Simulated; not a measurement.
# Single-point calculation, with input and output: VSe

- system: VSe (4 atoms in the cell)
- method: DFT PBE, spin-orbit coupling, plane waves, PAW

The structure derives from an entry of the Crystallography Open Database. It belongs to a series of runs on one base structure; here: spin-orbit coupling, moments along [0, 1, 0].

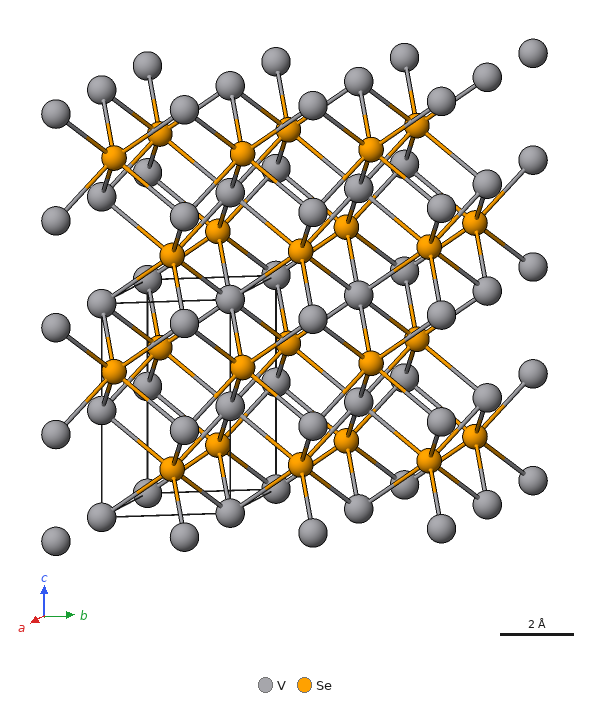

*The structure (ball-and-stick view of the cell of the calculation, repeated 2 × 3 × 2, seen slightly off an axis). An atom can appear more than once, as a periodic image.*

Near neighbours in the periodic cell (some may lie outside the picture): V has 6 Se at 2.55 Å; Se has 6 V at 2.55 Å.

Input file
```yaml
crystal:
  lattice:
    - [3.5819995005, 1.0e-10, 0.0]
    - [-1.7909997503, 3.1021025637, 0.0]
    - [0.0, 0.0, 5.992001335]
  atoms:
    - { symbol: V, position: [0.0, 0.0, 0.0], spin: 1.95, spin_axis: [0.0, 1.0, 0.0] }
    - { symbol: V, position: [0.0, 0.0, 0.5], spin: 1.95, spin_axis: [0.0, 1.0, 0.0] }
    - { symbol: Se, position: [0.3333333333, 0.6666666667, 0.25] }
    - { symbol: Se, position: [0.6666666667, 0.3333333333, 0.75] }
basis:
  ecutwfc: 420
  ecutrho_ratio: 4
kpoints:
  mp_grid: { grid: [12, 12, 6] }
hamiltonian:
  xc: pbe
scf:
  occupations: { method: gaussian, width: 0.05 }
  lower_state_search: "off"
  convergence: { dr2_threshold: 1.0e-09 }
output:
  forces: true
  stress: true
  eigenvalues: true
  populations: true
magnetization:
  noncollinear: true
  spin_orbit: true
checkpoint:
  read: start.run
  write: ck
  compress: false
  write_wavefunctions: false
  write_every: 100000
```

Machine: 4 threads of Arm Neoverse V2, 24 GiB of memory available, shared host.

Launched with:
```bash
dft run input.yaml --threads 4 --pin off --max-ram 9216MiB --backend cpu --events-out ev --progress --plain --runs-dir out
```

Log
```
Warning: output.stress: scf.convergence.dr2_threshold = 1e-9 eV is looser than the 4e-10 eV advised for a printed stress (1e-10 eV for each atom of the cell: 4). What an SCF threshold leaves in a stress goes as its square root, and in the free energy as the threshold itself, and one threshold admits the most on a small cell: of the crystals measured, under no hybrid functional and no lock of the moments, on runs that ended without the residual-converged pass, on stresses that held no estimate of that error, the worst erred by over 100 MPa in a component at 1e-7 eV an atom and by under 5 at 1e-10. Set scf.convergence.dr2_threshold to 4e-10 eV or tighter. The threshold is an SCF's pass mark: one that does not reach it within its budget of iterations ends unconverged, or closes short of it on a stop that the run arms, and scf.convergence.dr2_threshold's page says what that costs each kind of run
Warning: checkpoint.read: spin treatment differs: saved collinear, current noncollinear; the saved charge density seeds this run and the saved magnetisation is carried along the axis that this deck's starting moments share; the saved density holds an absolute magnetisation of 4.3e0 μB; saved orbitals and DFT+U occupations are not carried; the saved PAW projector densities are carried along that axis
Engine: dft, aarch64-unknown-linux-gnu
Pseudopotentials: kind: paw_fr
Pseudopotential: V, paw_fr, valence charge 13, recommended cutoff 420 eV (normal), V.paw#standard-fr
Pseudopotential: Se, paw_fr, valence charge 16, recommended cutoff 420 eV (normal), Se.paw#standard-fr
Functional definition: PBE
  parameter kappa = 0.804
  parameter beta = 0.06672455060314922
  exchange = pbe_x(kappa = kappa, mu = beta*pi^2/3)
  correlation = pbe_c(beta = beta)
Crystal: 4 atoms, lattice volume = 66.581 Å³
Basis set: ecut = 420 eV, 1287 PW (Γ), exchange–correlation on 48×48×90 points (8 copies of the dense FFT grid, shifted against one another)
Bands: 70, of which v1, the nominal top of the filled ones, is band 58 counted from 1 (57 counted from 0)
Symmetry: 4 space group operations + 4 with time reversal
Magnetic group: BNS 63.464 (UNI 562), of the structure as read, at distance tolerance 4.1e-5 Å
k-points: 172 of 864 (time reversal used)
Projection manifold: j_resolved (fully-relativistic pseudo-atomic orbitals)
Non-local potential: V, projectors of the file, l = 0: 3, l = 1: 4, l = 2: 6, l = 3: 2
Non-local potential: Se, projectors of the file, l = 0: 2, l = 1: 4, l = 2: 6, l = 3: 2
PAW form: soft (Blöchl's): semilocal exchange-correlation on the pseudo side does not see the compensation charge
PAW one-centre angular grid: V, 590 points (default); XC on 64 Gauss nodes
PAW one-centre angular grid: Se, 590 points (default); XC on 96 Gauss nodes
Initial density: read from a saved state, or passed on in memory by an earlier SCF of this step, an earlier step, the calling program or the single point that the run made first
Starting moments: Σ|m| = 3.9 μB on 2 of 4 sites; this step starts from the density that it was given
Initial wavefunctions: pseudopotential atomic-orbital guess
Functional: x = pbe(κ = 0.804, μ = 0.2195149727645171), c = pbe(β = 0.06672455060314922)
iter 1 solved again at ethr=6.87e-7 eV; its pass at ethr=3.10e-3 eV (dr2=3.98e-4 eV) is discarded
SCF iter   1: F=—  HF=-16765.363129 eV  |F-HF|=—  |Δ(HF+E_count)|=         —  Δρ=1.88e-3  dr2=2.61e-4  dr2_m=8.94e-6  ethr=6.87e-7  |M|=4.16e0 ∫|m|=4.35e0 μB  |m|>n=0.0e0 m-floor=0.0e0 τ_xc=2.6e-15 mc-row=0.0e0  β_m=0.30  ⟨swp⟩=2.2  Hψ=76374  notcnv=0
preconditioner: auto → Kerker (q_TF=auto, 2.666 Å⁻¹)  [metal: Δε(μ)=0.015 eV  Ē_g=6.997 eV  σ=0.050 eV  W_gap=0.17  n_scr=22 (ndim 8)  ℏωp=21.3 eV  f_vac=0.000  D(μ)=3.09/eV (n_scr^D=22)]
spin=Noncollinear: Kerker preconditioning applied to the charge; magnetization (m_x, m_y, m_z) channels mix plain (no charge-response kernel on spin).
SCF iter   2: F=—  HF=-16765.363254 eV  |F-HF|=—  |Δ(HF+E_count)|=   1.25e-4  Δρ=1.33e-3  dr2=1.12e-4  dr2_m=7.34e-6  ethr=4.50e-7  |M|=4.16e0 ∫|m|=4.35e0 μB  |m|>n=0.0e0 m-floor=0.0e0 τ_xc=8.3e-4 mc-row=0.0e0  β_m=0.62  ⟨swp⟩=2.0  Hψ=21352  notcnv=0
SCF iter   3: F=—  HF=-16765.363440 eV  |F-HF|=—  |Δ(HF+E_count)|=   1.86e-4  Δρ=1.57e-4  dr2=2.45e-6  dr2_m=2.89e-6  ethr=1.94e-7  |M|=4.16e0 ∫|m|=4.35e0 μB  |m|>n=0.0e0 m-floor=0.0e0 τ_xc=3.2e-3 mc-row=0.0e0  β_m=0.64  ⟨swp⟩=2.0  Hψ=22060  notcnv=0
SCF iter   4: F=—  HF=-16765.363450 eV  |F-HF|=—  |Δ(HF+E_count)|=   1.06e-5  Δρ=9.22e-5  dr2=2.66e-6  dr2_m=2.20e-6  ethr=4.23e-9  |M|=4.16e0 ∫|m|=4.35e0 μB  |m|>n=0.0e0 m-floor=0.0e0 τ_xc=4.0e-3 mc-row=0.0e0  β_m=0.82  ⟨swp⟩=2.0  Hψ=22119  notcnv=0
SCF iter   5: F=—  HF=-16765.363455 eV  |F-HF|=—  |Δ(HF+E_count)|=   4.67e-6  Δρ=6.43e-5  dr2=2.25e-6  dr2_m=5.10e-7  ethr=4.23e-9  |M|=4.16e0 ∫|m|=4.35e0 μB  |m|>n=0.0e0 m-floor=0.0e0 τ_xc=4.9e-3 mc-row=0.0e0  β_m=0.70  ⟨swp⟩=2.0  Hψ=22121  notcnv=0
SCF iter   6: F=—  HF=-16765.363455 eV  |F-HF|=—  |Δ(HF+E_count)|=   4.10e-7  Δρ=3.33e-5  dr2=3.50e-7  dr2_m=1.80e-7  ethr=3.88e-9  |M|=4.16e0 ∫|m|=4.35e0 μB  |m|>n=0.0e0 m-floor=0.0e0 τ_xc=5.3e-3 mc-row=0.0e0  β_m=0.85  ⟨swp⟩=2.0  Hψ=21370  notcnv=0
SCF iter   7: F=—  HF=-16765.363456 eV  |F-HF|=—  |Δ(HF+E_count)|=   7.17e-7  Δρ=7.14e-6  dr2=1.84e-9  dr2_m=8.00e-9  ethr=6.04e-10  |M|=4.16e0 ∫|m|=4.35e0 μB  |m|>n=0.0e0 m-floor=0.0e0 τ_xc=5.8e-3 mc-row=0.0e0  β_m=0.93  ⟨swp⟩=2.0  Hψ=22118  notcnv=0
SCF iter   8: F=—  HF=-16765.363456 eV  |F-HF|=—  |Δ(HF+E_count)|=   3.30e-8  Δρ=2.54e-6  dr2=6.89e-10  dr2_m=1.04e-9  ethr=1.72e-12  |M|=4.16e0 ∫|m|=4.34e0 μB  |m|>n=0.0e0 m-floor=0.0e0 τ_xc=5.9e-3 mc-row=0.0e0  β_m=0.96  ⟨swp⟩=4.9  Hψ=43759  notcnv=0
SCF iter   9: F=-16765.363456 eV  HF=-16765.363456 eV  |F-HF|=2.80e-10  |Δ(HF+E_count)|=   2.18e-9  Δρ=2.23e-6  dr2=8.22e-11  dr2_m=7.94e-10  ethr=1.19e-12  |M|=4.16e0 ∫|m|=4.34e0 μB  |m|>n=0.0e0 m-floor=0.0e0 τ_xc=5.9e-3 mc-row=0.0e0  ⟨swp⟩=4.0  Hψ=39663  notcnv=0
SCF 1 converged in 9 iterations: F = -16765.363456 eV  dr2 = 8.22e-11
  greatest PAW one-centre occupation: 0.999 electrons in one spin orbital (limit 2), on the V atom at site 1 (counted from 0), in its partial waves of l = 0
```

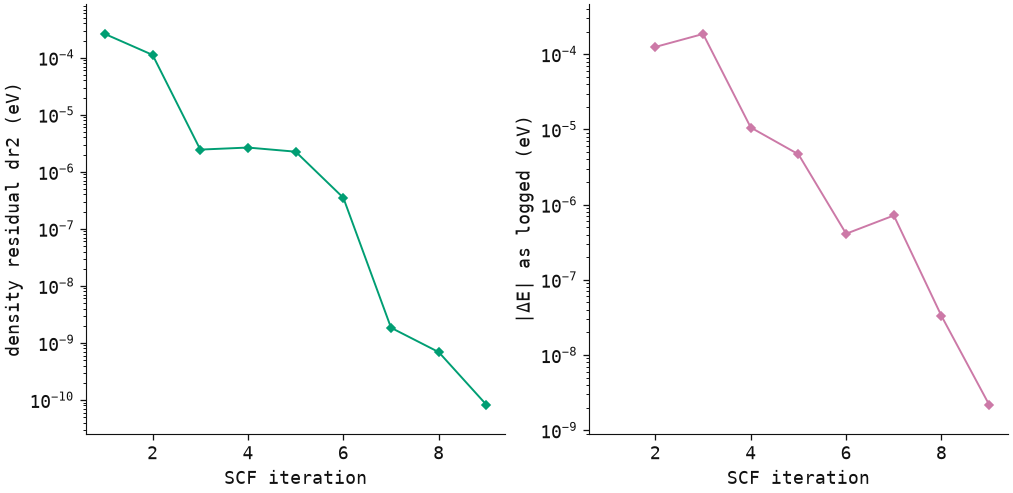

*Convergence of the self-consistent field: density residual dr2 and size of the energy change against the SCF iteration.*

The residual falls almost steadily, with no more than small rises.

```
SCF converged after 9 iterations
Magnetization: |M| = 4.1584 μB,  M = (-0.0000, +4.1584, -0.0000) μB
Absolute magnetization: 4.3346 μB (∫|m|, with the PAW one-centre terms)
  site 0: m = (-0.0000, +1.7710, -0.0001) μB, |m| = 1.7710 μB  (R = 1.05 Å)
  site 1: m = (-0.0000, +1.7710, +0.0001) μB, |m| = 1.7710 μB  (R = 1.05 Å)
  site 2: m = (+0.0000, -0.0297, -0.0000) μB, |m| = 0.0297 μB  (R = 1.05 Å)
  site 3: m = (+0.0000, -0.0297, -0.0000) μB, |m| = 0.0297 μB  (R = 1.05 Å)
Free energy (F): -16765.363456 eV
Harris-Foulkes:  -16765.363456 eV  (|F-HF|=2.80e-10)
Internal energy: -16765.359565 eV  (E = F + TS)
E sigma→0 (E₀):  -16765.361511 eV
Entropy (-TS):   -0.003891 eV (-0.973 meV/atom)
Fermi energy:    14.769689 eV
--- Per-component energies (eV) ---
  E_band       = -957.872060
  E_kinetic    = 916.045672
  E_local      = -6163.934046  (includes V_loc(G=0)·N_el)
  E_nonlocal   = -1272.612333
  E_hartree    = 3029.984728
  E_xc         = -470.616617
  E_vxc        = -529.071163  (∫ρ·V_xc dr)
  E_paw        = -6056.141279  (= ΣΔE_a)
  E_vpaw       = 31.731712  (= ΣTr[D̂ρ^β])
  E_aug_tail   = -0.000757  (compensation charges beyond the density's cutoff)
  E_ewald      = -6748.084933
  E_smearing   = -0.003891  (= −TS)
  E_closure    = -0.000000  (closes the sum)
  Σ components = -16765.363456   (vs F -16765.363456, Δ=0.00e0)
--- Forces (eV/Å), atoms counted from 1 ---
  atom   1  V      0.00000000     0.00000000    -0.00000000
  atom   2  V      0.00000000     0.00000000     0.00000000
  atom   3  Se    -0.00000000     0.00005122    -0.00000000
  atom   4  Se     0.00000000    -0.00005122     0.00000000
  max |Σ_I F_I| component: 1.08e-19 eV/Å
--- Stress (GPa, compression-positive) ---
        6.738804       0.000000       0.000000
        0.000000       6.737646       0.000000
       -0.000000       0.000000       2.498141
  P = ⅓ Tr σ = 5.3249 GPa (53.249 kbar)
--- Band table (eV; the first three rows and the last of 172) ---
  k-point 0: bands = ["-50.3279", "-50.3115", "-48.5042", "-48.4864", "-34.6293", "-34.6289", "-34.6254", "-34.6250", "-34.6222", "-34.6220", "-34.6219", "-34.6218", "-33.7375", "-33.7371", "-33.7360", "-33.7357", "-33.7340", "-33.7337", "-33.7290", "-33.7287", "-33.7273", "-33.7273", "-33.7269", "-33.7268", "-24.5906", "-24.5246", "-24.3446", "-24.3322", "-23.9792", "-23.8879", "-22.8030", "-22.6563", "-22.2266", "-22.2086", "-22.1430", "-22.1229", "-1.1860", "-1.0998", "0.4054", "0.4104", "6.8959", "7.2950", "10.1795", "10.1802", "10.6445", "10.6449", "12.2477", "12.6493", "12.6529", "13.1134", "13.1153", "13.1155", "13.1187", "13.2399", "13.2399", "13.2828", "13.4416", "13.4416", "14.6770", "14.6771", "14.8915", "14.8915", "14.9320", "14.9323", "16.0834", "16.5892", "16.5893", "17.4585", "17.7931", "17.9690"]
  k-point 1: bands = ["-50.3268", "-50.3126", "-48.5030", "-48.4876", "-34.6293", "-34.6289", "-34.6254", "-34.6250", "-34.6222", "-34.6220", "-34.6219", "-34.6218", "-33.7375", "-33.7371", "-33.7360", "-33.7357", "-33.7340", "-33.7337", "-33.7290", "-33.7287", "-33.7273", "-33.7272", "-33.7269", "-33.7269", "-24.5853", "-24.5281", "-24.3437", "-24.3330", "-23.9741", "-23.8950", "-22.7926", "-22.6654", "-22.2254", "-22.2098", "-22.1423", "-22.1251", "-1.1039", "-1.0207", "0.2636", "0.2709", "7.1961", "7.5817", "10.2744", "10.2751", "10.7390", "10.7394", "11.6059", "11.9575", "12.3601", "12.4079", "12.7274", "12.7450", "13.1241", "13.1791", "13.1793", "13.7993", "13.8998", "13.9102", "14.8734", "14.8736", "15.0090", "15.0094", "15.3466", "15.3468", "15.6813", "16.4667", "16.4668", "16.8344", "17.7902", "17.7904"]
  k-point 2: bands = ["-50.3238", "-50.3156", "-48.4998", "-48.4908", "-34.6292", "-34.6290", "-34.6253", "-34.6251", "-34.6221", "-34.6220", "-34.6219", "-34.6218", "-33.7374", "-33.7372", "-33.7359", "-33.7358", "-33.7339", "-33.7338", "-33.7290", "-33.7288", "-33.7272", "-33.7272", "-33.7269", "-33.7269", "-24.5714", "-24.5384", "-24.3414", "-24.3352", "-23.9594", "-23.9137", "-22.7647", "-22.6911", "-22.2222", "-22.2132", "-22.1401", "-22.1304", "-0.8674", "-0.7938", "-0.0937", "-0.0608", "8.0058", "8.3627", "10.4219", "10.5563", "10.5573", "10.7434", "11.0188", "11.0193", "11.6356", "11.6430", "12.0695", "12.0723", "13.3588", "13.3590", "13.5466", "13.8732", "13.8757", "14.4190", "14.9257", "15.2355", "15.2363", "15.6195", "15.6199", "15.8650", "15.8652", "15.9653", "16.5086", "16.5088", "17.2778", "17.2781"]
  k-point 171: bands = ["-50.3168", "-50.3168", "-48.4922", "-48.4922", "-34.6289", "-34.6289", "-34.6251", "-34.6251", "-34.6215", "-34.6215", "-34.6211", "-34.6211", "-33.7371", "-33.7371", "-33.7358", "-33.7358", "-33.7337", "-33.7337", "-33.7285", "-33.7285", "-33.7262", "-33.7262", "-33.7259", "-33.7259", "-24.5695", "-24.5695", "-24.3561", "-24.3561", "-23.9483", "-23.9483", "-22.7269", "-22.7269", "-22.2385", "-22.2385", "-22.1666", "-22.1666", "0.4753", "0.4753", "0.4910", "0.4910", "7.9980", "7.9980", "8.2984", "8.2984", "9.5583", "9.5583", "9.8528", "9.8528", "10.2429", "10.2429", "10.5548", "10.5548", "13.3377", "13.3377", "14.3180", "14.3180", "14.7280", "14.7280", "14.9678", "14.9678", "15.4563", "15.4563", "15.7024", "15.7024", "16.4869", "16.4869", "17.0182", "17.0182", "17.1670", "17.1670"]
--- Löwdin populations: 4 sites ---
  site symbol       q [e]
     0      V     12.4815
     1      V     12.4815
     2     Se     16.3621
     3     Se     16.3621
  spilling = 0.005393 (of n_electrons = 58.000000)
```

Results in brief

```json
{"quantity": "outcome", "value": "converged"}
{"quantity": "space group (tolerance 0.01 Å)", "value": "P6₃/mmc (194)"}
{"quantity": "electrons treated", "value": "58"}
{"quantity": "free energy", "value": "−16765.3635 eV"}
{"quantity": "Fermi energy", "value": "14.770 eV"}
{"quantity": "gap on the k-point mesh", "value": "none (metallic)"}
{"quantity": "net moment of the cell", "value": "4.16 μB"}
{"quantity": "integrated absolute moment", "value": "4.33 μB"}
{"quantity": "pressure", "value": "5.32 GPa"}
{"quantity": "largest force (length of the vector)", "value": "under 0.001 eV/Å"}
{"quantity": "wall time", "value": "88 s (CPU time 5.7 min)"}
{"quantity": "peak memory", "value": "1.6 GiB"}
```

Warnings of the run: the SCF threshold is looser than advised for the printed stress.
